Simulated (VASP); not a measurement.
# Single-point calculation, with input and output: Hg

System: Hg (slab, 4 atoms in the cell).
Method: Kohn-Sham DFT of a periodic cell, LDA, VASP PAW LDA potentials, recommended, no spin polarisation (VASP 6.6.1).

The structure derives from a Materials Project entry. It belongs to a series of runs on one base structure; here: scf = ALGO=Normal IMIX=4 AMIX=0.4 BMIX=1.0 MAXMIX=-45 NELMDL=-5 EDIFF=1e-06 NELM=60 empty=6; the (1 1 0) slab of Hg, cut from the database cell, not relaxed.

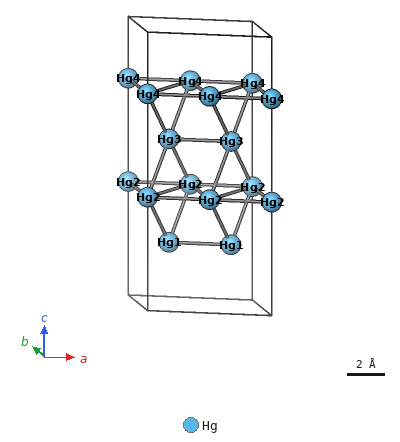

*The input geometry (ball-and-stick view of the 2 × 1 repeat of the cell, with the vacuum cut short, seen slightly off an axis; atoms are numbered from 1 in the order of the input).*

**INCAR**
```
PREC = Accurate
ENCUT = 520
EDIFF = 1E-6
ISMEAR = 0
SIGMA = 0.05
LREAL = F
LASPH = T
NELM = 60
ALGO = Normal
ISIF = 2
LWAVE = F
LCHARG = F
LDIPOL = T
IDIPOL = 3
DIPOL = 0.5 0.5 0.500
IMIX = 4
AMIX = 0.4
BMIX = 1.0
MAXMIX = -45
NELMDL = -5
NBANDS = 30
```

**KPOINTS**
```
Automatic mesh
0
Gamma
  6 6 1
```

**POSCAR**
```
Hg
1.0
    3.4373548965      0.0000000000      0.0000000000
   -1.5474517609      3.0693324571      0.0000000000
    0.0000000000      0.0000000000     23.7809722169
Hg
4
Direct
    0.5000000000      0.5000000000      0.3153781911
    0.0000000000      0.0000000000      0.4384593970
    0.5000000000      0.5000000000      0.5615406030
    0.0000000000      0.0000000000      0.6846218089
```

Run on 1 thread of AMD EPYC (Zen 3), 64 GiB of memory available, shared host.

Launched with:
```bash
cat potpaw_LDA.64/Hg/POTCAR > POTCAR
mpirun -np 1 vasp_std > vasp.out
```

**OSZICAR**
```
N       E                     dE             d eps       ncg     rms          rms(c)
DAV:   1     0.357782800735E+03    0.35778E+03   -0.20778E+04   780   0.134E+03
DAV:   2     0.155650147355E+02   -0.34222E+03   -0.31867E+03   870   0.334E+02
DAV:   3    -0.258164480720E+01   -0.18147E+02   -0.17922E+02   876   0.779E+01
DAV:   4    -0.275562001997E+01   -0.17398E+00   -0.17389E+00   868   0.742E+00
DAV:   5    -0.275754894826E+01   -0.19289E-02   -0.19282E-02   928   0.692E-01    0.275E+00
DAV:   6    -0.268950031275E+01    0.68049E-01   -0.19073E-01   840   0.344E+00    0.234E+00
DAV:   7    -0.268333874799E+01    0.61616E-02   -0.17390E-02   864   0.797E-01    0.139E+00
DAV:   8    -0.268197471350E+01    0.13640E-02   -0.16604E-03   828   0.389E-01    0.700E-02
DAV:   9    -0.268197049457E+01    0.42189E-05   -0.11219E-04   864   0.830E-02    0.218E-02
DAV:  10    -0.268197717361E+01   -0.66790E-05   -0.86657E-06   842   0.204E-02    0.500E-03
DAV:  11    -0.268197709837E+01    0.75235E-07   -0.19546E-06   510   0.113E-02
   1 F= -.26819771E+01 E0= -.26819764E+01  d E =-.148700E-05
```

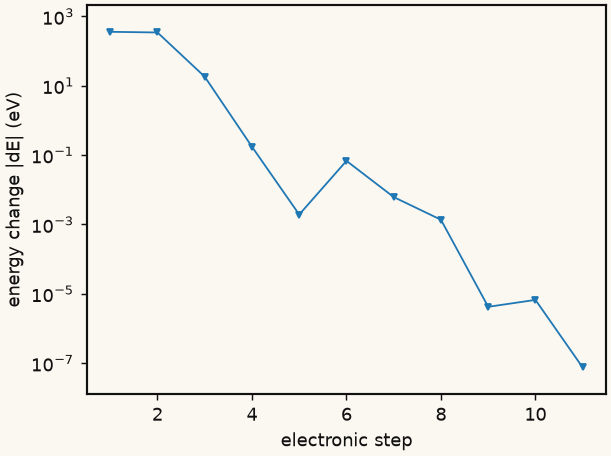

*Convergence of the self-consistent field: energy change |dE| against the electronic step.*

It takes 11 electronic steps. The density is held fixed in the first few steps, and dE rises again when its update begins.

**Parts of OUTCAR**
```
PREC = Accurate
   ENCUT = 520
   EDIFF = 1E-6
   ISMEAR = 0
   LREAL = F
   LASPH = T
   NELM = 60
   ISIF = 2
   IMIX = 4
   AMIX = 0.4
   NELMDL = -5

 Found     13 irreducible k-points:

 Following reciprocal coordinates:
            Coordinates               Weight
  0.000000  0.000000  0.000000      1.000000
  0.166667  0.000000  0.000000      4.000000
  0.333333 -0.000000  0.000000      4.000000
  0.500000 -0.000000  0.000000      2.000000
  0.166667  0.166667  0.000000      2.000000
  0.333333  0.166667  0.000000      4.000000
   k-points           NKPTS =     13   k-points in BZ     NKDIM =     13   number of bands    NBANDS=     30
   number of dos      NEDOS =    301   number of ions     NIONS =      4
   total plane-waves  NPLWV = 141120
   dimension x,y,z NGX =    28 NGY =   28 NGZ =  180
   dimension x,y,z NGXF=    56 NGYF=   56 NGZF=  360
   ions per type =               4
   NGX,Y,Z   is equivalent  to a cutoff of  13.54, 13.54, 12.58 a.u.
   NGXF,Y,Z  is equivalent  to a cutoff of  27.08, 27.08, 25.17 a.u.
 SYSTEM =  unknown system
   PREC   = accura    normal or accurate (medium, high low for compatibility)
   ISTART =      0    job   : 0-new  1-cont  2-samecut
   ICHARG =      2    charge: 1-file 2-atom 10-const
   ISPIN  =      1    spin polarized calculation?
   LNONCOLLINEAR =      F non collinear calculations
   LSORBIT =      F    spin-orbit coupling
   LASPH  =      T    aspherical Exc in radial PAW
   ENCUT  =  520.0 eV  38.22 Ry    6.18 a.u.   6.39  6.39 44.22*2*pi/ulx,y,z
   NELM   =     60;   NELMIN=  2; NELMDL= -5     # of ELM steps
   EDIFF  = 0.1E-05   stopping-criterion for ELM
   LREAL  =      F    real-space projection
   EDIFFG = 0.1E-04   stopping-criterion for IOM
   NSW    =      0    number of steps for IOM
   IBRION =     -1    ionic relax: 0-MD 1-quasi-New 2-CG
   NFREE  =      0    steps in history (QN), initial steepest desc. (CG)
   ISIF   =      2    stress and relaxation
   ISYM   =      2    0-nonsym 1-usesym 2-fastsym
   POTIM  = 0.5000    time-step for ionic-motion
   TEBEG  =    0.0;   TEEND  =   0.0 temperature during run
   PSTRESS=    0.0 pullay stress
   NELECT =      48.0000    total number of electrons
   NUPDOWN=      -1.0000    fix difference up-down
   EMIN   =  10.00;   EMAX   =-10.00  energy-range for DOS
   EFERMI =   0.00;   METHOD = LEGACY
   ISMEAR =     0;   SIGMA  =   0.05  broadening in eV -4-tet -1-fermi 0-gaus
   EFERMI_NEDOS =   21; number of points for ismear=-14 and -15
   IALGO  =     38    algorithm
   IMIX   =      4    mixing-type and parameters
     AMIX     =   0.40;   BMIX     =  1.00
     AMIX_MAG =   1.60;   BMIX_MAG =  1.00
  volume/ion in A,a.u.               =      62.72       423.29
  Fermi-wavevector in a.u.,A,eV,Ry     =   0.943313  1.782604 12.107007  0.889840
  Thomas-Fermi vector in A             =   2.071008
   LORBIT       =      0    0 simple, 1 ext, 2 COOP (PROOUT), +10 PAW based schemes
   GGA     = CA    functional components
   LHFCALC =     F    Hartree Fock is set to
   AEXX    =    0.0000 exact exchange contribution
   IVDW    =     0    specifies the selected vdW correction
   LEPSILON=     F    determine dielectric tensor
   LRPA    =     F    only Hartree local field effects (RPA)
 non-spin polarized calculation
 Gauss-broadening in eV      SIGMA  =   0.05
  energy-cutoff  :      520.00
  volume of cell :      250.90
 maximum number of plane-waves:      6805
 NGX is ok and might be reduce to    28
   NGX = 13   NGY = 13   NGZ = 89

 number of electron      48.0000008 magnetization

 dipolmoment           0.000000      0.000000      0.000000 electrons x Angstroem

 Free energy of the ion-electron system (eV)
  ---------------------------------------------------
  ext. energy  EPLUGINS =         0.00000000
  ---------------------------------------------------
  free energy    TOTEN  =        -2.68197710 eV

  energy without entropy =       -2.68197561  energy(sigma->0) =       -2.68197635

 E-fermi :  -2.1844     XC(G=0):  -5.3035     alpha+bet : -2.5341

 val. band max:       -2.3284968317   @ k =   0.5000   0.3333   0.0000
 cond. band min:      -2.0520887290   @ k =   0.0000   0.0000   0.0000
 fundamental gap:      0.2764081027
 Fermi energy:        -2.1843719359

 k-point     1 :       0.0000    0.0000    0.0000
  band No.  band energies     occupation
      1      -8.9474      2.00000
      2      -8.7459      2.00000
      3      -8.6354      2.00000
      4      -8.6165      2.00000
      5      -8.4101      2.00000
      6      -8.3523      2.00000
      7      -8.2826      2.00000
      8      -8.2070      2.00000
      9      -8.1901      2.00000
     10      -8.1308      2.00000
     11      -8.0756      2.00000
     12      -8.0350      2.00000
     13      -8.0092      2.00000
     14      -7.9669      2.00000
     15      -7.9090      2.00000
     16      -7.8717      2.00000
     17      -7.8281      2.00000
     18      -7.7659      2.00000
     19      -7.6911      2.00000
     20      -7.6799      2.00000
     21      -7.6646      2.00000
     22      -7.5090      2.00000
     23      -6.7363      2.00000
     24      -5.2269      2.00000
     25      -2.0521      0.00018
     26      -0.1000      0.00000
     27       1.8625      0.00000
     28       2.9053      0.00000
     29       2.9594      0.00000
     30       4.7329      0.00000

 k-point     2 :       0.1667    0.0000    0.0000
  band No.  band energies     occupation
      1      -8.5618      2.00000
      2      -8.5495      2.00000
      3      -8.4832      2.00000
      4      -8.4281      2.00000
      5      -8.3831      2.00000
      6      -8.3402      2.00000
      7      -8.2797      2.00000
      8      -8.2466      2.00000
      9      -8.1038      2.00000
     10      -8.0916      2.00000
     11      -7.9744      2.00000
     12      -7.9711      2.00000
     13      -7.9583      2.00000
     14      -7.9431      2.00000
     15      -7.8991      2.00000
     16      -7.8960      2.00000
     17      -7.8575      2.00000
     18      -7.7744      2.00000
     19      -7.7350      2.00000
     20      -7.7259      2.00000
     21      -7.6676      2.00000
     22      -7.3555      2.00000
     23      -6.2703      2.00000
     24      -4.8882      2.00000
     25      -1.3894      0.00000
     26       0.3425      0.00000
     27       2.2296      0.00000
     28       3.3206      0.00000
     29       3.3521      0.00000
     30       4.6495      0.00000

 k-point     3 :       0.3333   -0.0000    0.0000
  band No.  band energies     occupation
      1      -8.5956      2.00000
      2      -8.5896      2.00000
      3      -8.5259      2.00000
      4      -8.5033      2.00000
      5      -8.5021      2.00000
      6      -8.4924      2.00000
      7      -8.2523      2.00000
      8      -8.2313      2.00000
      9      -7.9510      2.00000
     10      -7.9087      2.00000
     11      -7.8500      2.00000
     12      -7.8317      2.00000
     13      -7.7892      2.00000
     14      -7.7560      2.00000
     15      -7.7435      2.00000
     16      -7.7137      2.00000
     17      -7.6849      2.00000
     18      -7.6399      2.00000
     19      -7.6254      2.00000
     20      -7.6091      2.00000
     21      -6.6011      2.00000
     22      -5.9473      2.00000
     23      -4.9000      2.00000
     24      -3.7906      2.00000
     25       0.0377      0.00000
     26       0.1402      0.00000
     27       0.8261      0.00000
     28       1.4979      0.00000
     29       2.2631      0.00000
     30       2.8517      0.00000

 k-point     4 :       0.5000   -0.0000    0.0000
  band No.  band energies     occupation
      1      -8.6801      2.00000
      2      -8.6801      2.00000
      3      -8.5987      2.00000
      4      -8.5987      2.00000
      5      -8.5627      2.00000
      6      -8.5627      2.00000
      7      -8.3191      2.00000
      8      -8.3191      2.00000
      9      -7.8823      2.00000
     10      -7.8823      2.00000
     11      -7.8440      2.00000
     12      -7.8440      2.00000
     13      -7.7525      2.00000
     14      -7.7525      2.00000
     15      -7.6144      2.00000
     16      -7.6144      2.00000
     17      -7.5134      2.00000
     18      -7.5134      2.00000
     19      -7.4524      2.00000
     20      -7.4524      2.00000
     21      -4.1010      2.00000
     22      -4.1010      2.00000
     23      -3.5949      2.00000
     24      -3.5949      2.00000
     25      -1.7615      0.00000
     26      -1.7615      0.00000
     27      -0.6008      0.00000
     28      -0.6008      0.00000
     29       2.8189      0.00000
     30       2.8189      0.00000

 k-point     5 :       0.1667    0.1667    0.0000
  band No.  band energies     occupation
      1      -8.4851      2.00000
      2      -8.4837      2.00000
      3      -8.3927      2.00000
      4      -8.3401      2.00000
      5      -8.3084      2.00000
      6      -8.2566      2.00000
      7      -8.2209      2.00000
      8      -8.2138      2.00000
      9      -8.1382      2.00000
     10      -8.0853      2.00000
     11      -8.0424      2.00000
     12      -8.0267      2.00000
     13      -7.8866      2.00000
     14      -7.8362      2.00000
     15      -7.7870      2.00000
     16      -7.7840      2.00000
     17      -7.7800      2.00000
     18      -7.7662      2.00000
     19      -7.7042      2.00000
     20      -7.6698      2.00000
     21      -7.1160      2.00000
     22      -6.4547      2.00000
     23      -5.3922      2.00000
     24      -4.2305      2.00000
     25      -0.2427      0.00000
     26       0.8356      0.00000
     27       2.1025      0.00000
     28       2.6141      0.00000
     29       3.4700      0.00000
     30       3.5750      0.00000

 k-point     6 :       0.3333    0.1667    0.0000
  band No.  band energies     occupation
      1      -8.5572      2.00000
      2      -8.5550      2.00000
      3      -8.4647      2.00000
      4      -8.4391      2.00000
      5      -8.3566      2.00000
      6      -8.3287      2.00000
      7      -8.2861      2.00000
      8      -8.2485      2.00000
      9      -8.0230      2.00000
     10      -7.9348      2.00000
     11      -7.8934      2.00000
     12      -7.8375      2.00000
     13      -7.8351      2.00000
     14      -7.8148      2.00000
     15      -7.7487      2.00000
     16      -7.7275      2.00000
     17      -7.7100      2.00000
     18      -7.6355      2.00000
     19      -7.5994      2.00000
     20      -7.5828      2.00000
     21      -5.1709      2.00000
     22      -4.5364      2.00000
     23      -3.7184      2.00000
     24      -3.2423      2.00000
     25      -0.6720      0.00000
     26      -0.6433      0.00000
     27       0.2801      0.00000
     28       1.3681      0.00000
     29       2.0990      0.00000
     30       2.5584      0.00000

 [... further k-points ...]

------------------------ aborting loop because EDIFF is reached ----------------------------------------

 vacuum level on the upper side and lower side of the slab       (xc-potential included)        -0.008        -0.008

  FORCE on cell =-STRESS in cart. coord.  units (eV):
  Direction    XX          YY          ZZ          XY          YZ          ZX
  --------------------------------------------------------------------------------------
  -------------------------------------------------------------------------------------
  Total       -3.3124051     -3.2777295     -2.5577007      0.0343891      0.0000000      0.0000000
  in kB      -21.1522280    -20.9307976    -16.3328656      0.2196008      0.0000000      0.0000000
  external PRESSURE =     -19.4719637 kB  Pullay stress =       0.0000000 kB

 VOLUME and BASIS-vectors are now :
 -----------------------------------------------------------------------------
  energy-cutoff  :      520.00
  volume of cell :      250.90
      direct lattice vectors                 reciprocal lattice vectors
     3.437354897  0.000000000  0.000000000     0.290921371  0.146672540  0.000000000
    -1.547451761  3.069332457  0.000000000     0.000000000  0.325803742  0.000000000
     0.000000000  0.000000000 23.780972217     0.000000000  0.000000000  0.042050425

 POSITION                                       TOTAL-FORCE (eV/Angst)
 -----------------------------------------------------------------------------------
      0.94495      1.53467      7.50000         0.000000      0.000000      0.274196
      0.00000      0.00000     10.42699        -0.000000      0.000000      0.031080
      0.94495      1.53467     13.35398        -0.000000      0.000000     -0.031080
      0.00000      0.00000     16.28097        -0.000000      0.000000     -0.274196
 -----------------------------------------------------------------------------------
    total drift:                                0.000000     -0.000000      0.000000

  FREE ENERGIE OF THE ION-ELECTRON SYSTEM (eV)
  ---------------------------------------------------
  free  energy   TOTEN  =        -2.6819770984 eV

  energy  without entropy=       -2.6819756114  energy(sigma->0) =       -2.68197635

 vacuum level on the upper side and lower side of the slab         2.547         2.547
```

**CONTCAR**
```
Hg
   1.00000000000000
     3.4373548965000000    0.0000000000000000    0.0000000000000000
    -1.5474517609000000    3.0693324570999998    0.0000000000000000
     0.0000000000000000    0.0000000000000000   23.7809722169000004
  Hg
     4
Direct
     0.5000000000000000    0.5000000000000000    0.3153781911000024
     0.0000000000000000    0.0000000000000000    0.4384593970000026
     0.5000000000000000    0.5000000000000000    0.5615406029999974
     0.0000000000000000    0.0000000000000000    0.6846218088999976

  0.00000000E+00  0.00000000E+00  0.00000000E+00
  0.00000000E+00  0.00000000E+00  0.00000000E+00
  0.00000000E+00  0.00000000E+00  0.00000000E+00
  0.00000000E+00  0.00000000E+00  0.00000000E+00
```

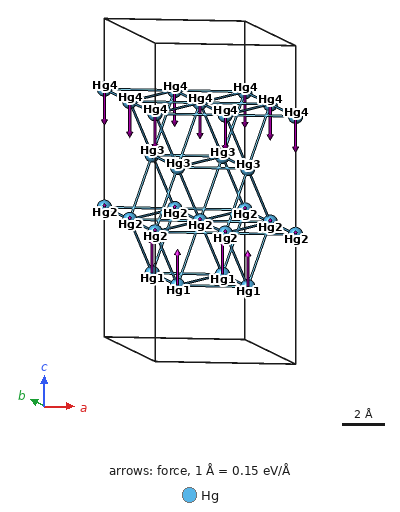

*Forces on the atoms as pink arrows (ball-and-stick view of the 2 × 2 repeat of the cell, with the vacuum cut short, seen slightly off an axis; atoms are numbered from 1 in the order of the input).*

The largest act on Hg1, Hg4 (0.27 eV/Å). The geometry is not a stationary point of this energy.

**Results in brief**

- outcome: converged
- electrons treated: 48
- free energy: −2.6820 eV
- Fermi energy: −2.184 eV
- gap on the k-point mesh: 0.28 eV
- largest force (length of the vector): 0.274 eV/Å
- wall time: 62 s
- peak memory: 0.27 GiB

Spin–orbit coupling is left out, which matters for Hg.
